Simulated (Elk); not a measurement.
**Cost against accuracy in the optics of TiS2**

How far do the settings move the optical read-outs of TiS2? The cell comes from an older database entry, whose edges can differ from later determinations, mostly by under a per cent.

Program: Elk 11.2.3 (patched build). Level of theory: DFT, LDA, all-electron APW+lo, Dirac cores, scalar-relativistic bands, independent-particle optical response without local fields. Results are calculated unless marked as measured.

The database entry behind the starting cell is an old determination (1949), so it need not match the best structure at ambient conditions.

## (1) Set-up

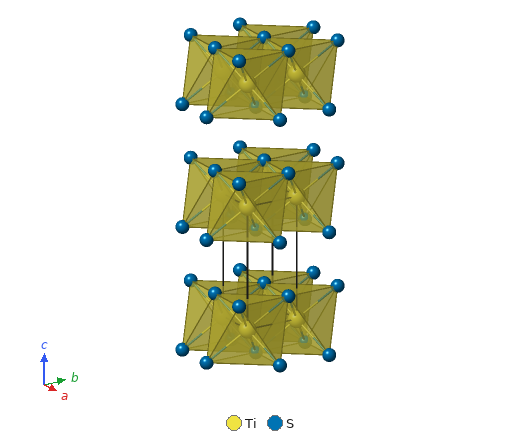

The cell as given, slightly off an axis (titanium yellow, sulfur blue). 1×1×2 cells are drawn. Some periodic images of atoms are drawn too.

## (2) Ground state

The self-consistent density comes first; it also tells whether there is a gap, which decides the occupations and the need for a Drude term.

This step: DFT, LDA, all-electron APW+lo, Dirac cores, scalar-relativistic bands, ground state (Elk 11.2.3 (patched build)).

The input, elk.in:

```
tasks
  0
  120

xctype
  3

nempty
  10

lorbcnd
  .true.

rgkmax
  7.0

swidth
  0.0018375

maxscl
  100

epsengy
  1e-05

sppath
  './'

avec
  6.4477455372 0.0000000000 0.0000000000
  -3.2238727686 5.5839114323 0.0000000000
  0.0000000000 0.0000000000 10.7619902797

atoms
  2
  'Ti.in'
  1
  0.0000000000 0.0000000000 0.0000000000   0.000 0.000 0.000
  'S.in'
  2
  0.6666666667 0.3333333333 0.7500000000   0.000 0.000 0.000
  0.3333333333 0.6666666667 0.2500000000   0.000 0.000 0.000

ngridk
  7 7 4

vkloff
  0.2500 0.5000 0.6250
```

The run is started by

```console
> OMP_NUM_THREADS=2 elk
```

Numbers of over 12 decimals in the logs are rounded to 6 here.

Output:

```text
┌─────────────────────────┐
│ Elk code version 11.2.3 │
└─────────────────────────┘

All units are atomic (Hartree, Bohr, etc.)

┌─────────────────────────────────────────────────┐
│ Ground-state run starting from atomic densities │
└─────────────────────────────────────────────────┘

Lattice vectors :
   6.447745537       0.000000000       0.000000000
  -3.223872769       5.583911432       0.000000000
   0.000000000       0.000000000       10.76199028

Reciprocal lattice vectors :
  0.9744778653      0.5626150579      -0.000000000
[...]
valence                     :    24.00000000
 interstitial                :    4.817397120
 muffin-tins (core leakage)
  species : 1 (Ti)
[...]
species : 2 (S)
   atom 1                    :    14.43636520     (  0.7799291795E-04)
   atom 2                    :    14.43636520     (  0.7799291795E-04)
 total in muffin-tins        :    49.18260288
 total calculated charge     :    53.99899997
 total charge                :    54.00000000
 error                       :   0.1000028521E-02

┌──────────────────────────────┐
│ Self-consistent loop stopped │
└──────────────────────────────┘

Wrote STATE.OUT
[key lines of the parts left out:]
total energy                :     -1648.1609187035
```

Elapsed: 84 s, on 2 threads of Arm Neoverse V2, shared host; peak memory 0.12 GiB.

Numbers from this step:

| Property | Result |
| --- | --- |
| total energy | -1648 Ha |
| Fermi energy | 4.891 eV |
| DOS at the Fermi level | 0.2200 states/eV/cell |

There are states at the Fermi level within the smearing, so the occupations stay smeared and the carriers get a Drude term.

## (3) Independent particles

The spectrum is a sum over vertical transitions between filled and empty bands at the fixed density, so many empty bands are needed.

This step: DFT, LDA, all-electron APW+lo, Dirac cores, scalar-relativistic bands, independent-particle optical response without local fields (Elk 11.2.3 (patched build)).

elk.in: that of step 2 with these lines changed.

```diff
@@ -1,4 +1,10 @@
 tasks
-  0
-  120
+  121
+
+optcomp
+  1 1
+  3 3
+
+intraband
+  .true.
 
@@ -17,9 +23,7 @@
 swidth
-  0.0018375
+  0.0036749
 
-maxscl
-  100
-
-epsengy
-  1e-05
+wplot
+  400 100 0
+  0.0 0.73499
```

The run is started by

```console
> OMP_NUM_THREADS=2 elk
```

Output:

```text
┌─────────────────────────────────┐
│ Elk code version 11.2.3 started │
└─────────────────────────────────┘

┌────────────────────┐
│ Current task : 121 │
└────────────────────┘
Info(checkmt): changed muffin-tin radius of species 1 (Ti) from   2.4000 to   2.3703
Info(checkmt): changed muffin-tin radius of species 2 (S) from   2.2000 to   2.1728

Info(dielectric):
 dielectric tensor written to EPSILON_ij.OUT
 optical conductivity written to SIGMA_ij.OUT
 plasma frequency written to PLASMA_ij.OUT
 for components
  i = 1, j = 1
  i = 3, j = 3

┌──────────────────┐
│ Elk code stopped │
└──────────────────┘
```

Wall time 1.2 s (2 threads); peak memory 0.03 GiB; 2.5 s of CPU time.

Numbers from this step:

- Drude plasma energy, first axis: 1.749 eV

The Im ε has structure finer than the step of the table below, so its rows give means over 1 eV, whole bins alone (the curve runs from 0.300 to 20.0 eV). Peaks (eV: height): E ∥ x 1.2: 22.6, 1.8: 30.1, 4.3: 11.7, 9.4: 5.31; E ∥ z 1.3: 12.5, 4.1: 12.1, 4.9: 10.5, 9.0: 6.16.

Sum at mesh points, not converged in k. Im ε against photon energy; means over each step:

```tsv
photon energy (eV)	E ∥ x	E ∥ z
1	16.4	8.71
2	16.5	6.12
3	8.70	5.27
4	10.8	10.5
5	8.04	8.84
6	4.63	5.42
7	2.02	3.61
8	2.23	3.62
9	4.15	5.27
10	4.37	4.21
11	3.39	3.55
12	3.01	3.26
13	2.43	2.31
14	1.79	1.65
15	1.02	0.908
16	0.646	0.580
17	0.457	0.423
18	0.360	0.450
19	0.275	0.332
```

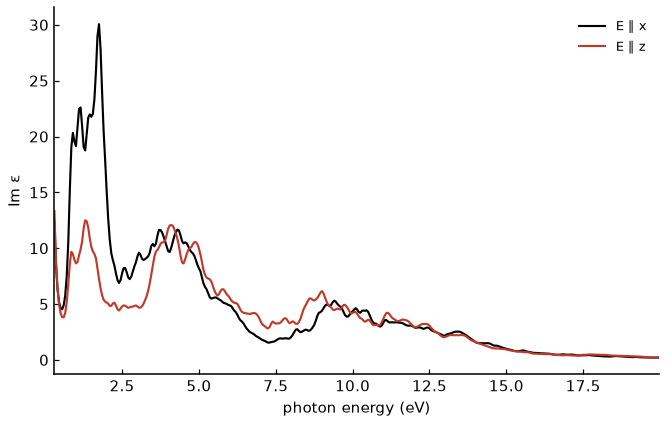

Im ε against photon energy.

## (4) Broadening, 0.5 eV

In Elk the same width broadens the lines, damps the carriers and smears the Fermi surface, so the Drude weight can move with it.

elk.in: that of step 3 with these lines changed.

```diff
@@ -23,3 +23,3 @@
 swidth
-  0.0036749
+  0.0183747
```

The run is started by

```console
> OMP_NUM_THREADS=2 elk
```

Output:

```text
┌─────────────────────────────────┐
│ Elk code version 11.2.3 started │
└─────────────────────────────────┘

┌────────────────────┐
│ Current task : 121 │
└────────────────────┘
Info(checkmt): changed muffin-tin radius of species 1 (Ti) from   2.4000 to   2.3703
Info(checkmt): changed muffin-tin radius of species 2 (S) from   2.2000 to   2.1728

Info(dielectric):
 dielectric tensor written to EPSILON_ij.OUT
 optical conductivity written to SIGMA_ij.OUT
 plasma frequency written to PLASMA_ij.OUT
 for components
  i = 1, j = 1
  i = 3, j = 3

┌──────────────────┐
│ Elk code stopped │
└──────────────────┘
```

Elapsed: 1.2 s, on 2 threads; peak memory 0.03 GiB.

This step gave:

```
Drude plasma energy, first axis : 3.518 eV
```

The Im ε, E ∥ x has structure finer than the step of the table below, so its rows give means over 1 eV, whole bins alone (the curve runs from 0.300 to 20.0 eV). Peaks (eV: height): base run 1.2: 22.6, 1.8: 30.1, 4.3: 11.7, 9.4: 5.31.

The runs together, line E ∥ x. The Im ε, E ∥ x by photon energy; means over each step:

```tsv
photon energy (eV)	base run	broadening, 0.5 eV
1	16.4	18.6
2	16.5	13.6
3	8.70	9.12
4	10.8	9.27
5	8.04	7.37
6	4.63	4.68
7	2.02	2.83
8	2.23	2.68
9	4.15	3.70
10	4.37	3.92
11	3.39	3.34
12	3.01	2.86
13	2.43	2.35
14	1.79	1.77
15	1.02	1.15
16	0.646	0.766
17	0.457	0.559
18	0.360	0.432
19	0.275	0.331
```

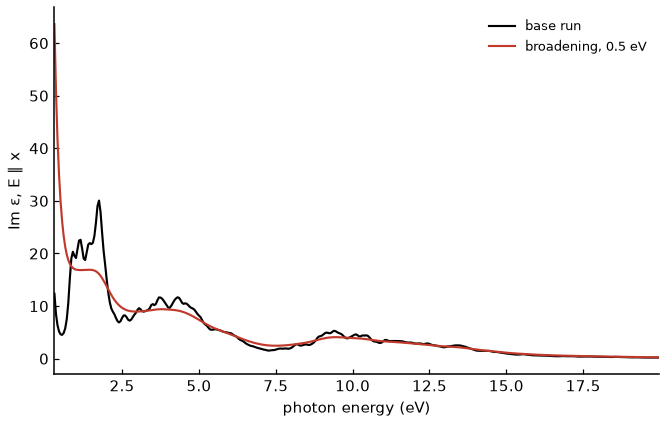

Im ε, E ∥ x, plotted against photon energy.

The Drude plasma energy along the first axis goes from 1.75 to 3.52 eV, at about the same cost with the bands' step included (this step alone took 1.2 s, against 1.2 s).

## (5) Another setting tried

In this try the input is made faulty on purpose, to show what that does.

elk.in: that of step 4 with these lines changed.

```diff
@@ -4,4 +4,3 @@
 optcomp
-  1 1
-  3 3
+  1 4
 
@@ -23,3 +22,3 @@
 swidth
-  0.0183747
+  0.0036749
```

The run is started by

```console
> OMP_NUM_THREADS=2 elk
```

Output:

```text
┌─────────────────────────────────┐
│ Elk code version 11.2.3 started │
└─────────────────────────────────┘

Error(readinput): invalid optcomp : 1 4 1
```

Elapsed: 0.02 s, on 2 threads; peak memory 0.03 GiB.

The input was rejected at the start.

The program's message: “Error(readinput): invalid optcomp : 1 4 1”

The fault put into the input: a tensor index that doesn't exist.

The cure is to go back to the base run's input.

## (6) Outcome

```json
{
  "Drude plasma energy, first axis": "1.75 eV"
}
```

**Reading.** The Drude plasma energy along the first axis moves in “broadening, 0.5 eV” (+101 %). Along x the bare Drude plasma energy is 1.7 eV; Re ε first rises through zero at 0.34 eV, far lower, because interband transitions screen the carriers. Im ε is 9.2 there, so the loss peak at that energy is weak. The carriers' damping of 0.1 eV is typed, not computed; at 0.8 eV the carriers give 4 % of Im ε along the first axis; the rest comes from the sum over bands, which at low energy also holds close bands and the noise of the mesh. The run has no spin polarisation; magnetic order or correlation, untested here, could change the spectrum. In the base run the sum runs over mesh points 0.30 Å⁻¹ apart with no interpolation, so peaks are partly noise of the mesh, and the Drude plasma energy, a sum over the Fermi surface, isn't converged. Besides steps told in other documents, this task had 2 runs with a known fault of program or setting; those not told in a step above aren't shown.

[Machine, clock and banner lines and Python warnings are left out of the logs.]

[Logs are printed without paths, hosts, clocks, repeated set-up lines and the standing remarks that a program may print on its own settings, such as how far it seeks lower states.]

[Hosts, paths, dates, database ids (printed as entryN), source tags and the programs' standing remarks are cut or masked in the printed files.]
